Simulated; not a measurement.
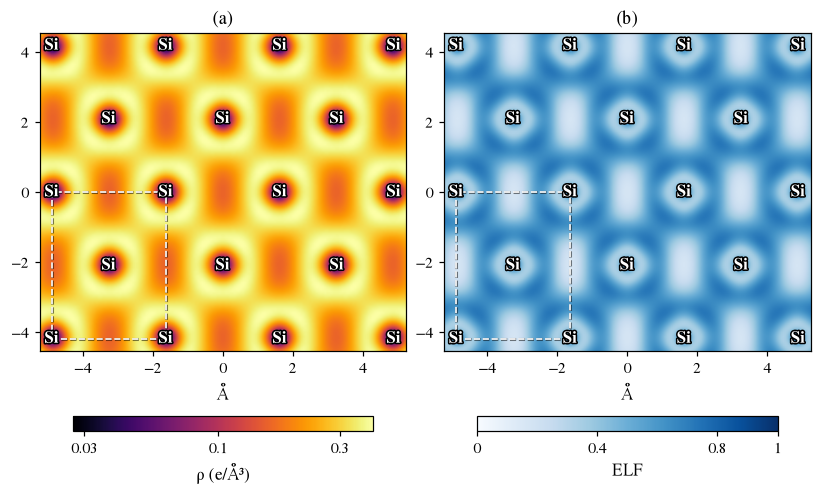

The picture shows: Si. (a) valence charge density (pseudo); (b) ELF on the (101) plane of the conventional cell.

Space group I4/mmm; a structure from a database of computed crystals, not necessarily the ambient phase.

The calculation used Kohn-Sham DFT of a periodic cell, PBEsol0, built-in PAW.

The density is the valence pseudo-density of a PAW calculation; it isn't the true density close to the nuclei.

```yaml
crystal:
  lattice:
    - [3.25430, 0.00000, 0.00000]
    - [0.00000, 3.25430, 0.00000]
    - [0.00000, 0.00000, 2.62984]
  atoms:
    - { symbol: Si, position: [0.00000, 0.00000, 0.00000] }
    - { symbol: Si, position: [0.50000, 0.50000, 0.50000] }
```

**Read the bonding off the picture.**

The section cuts through Si sites.
Si–Si (2.65 Å): ρ is about 0.32 e/Å³ halfway; the ELF peaks at about 0.75 between the atoms.
Between the atoms the lowest density in this plane is 0.16 e/Å³.

Run time: the PBEsol0 cell relaxation behind this needed 38 s of wall time on one NVIDIA H100 GPU, with 2 threads of AMD EPYC 7R13 (Zen 3). The host was shared, and the program was a development build.
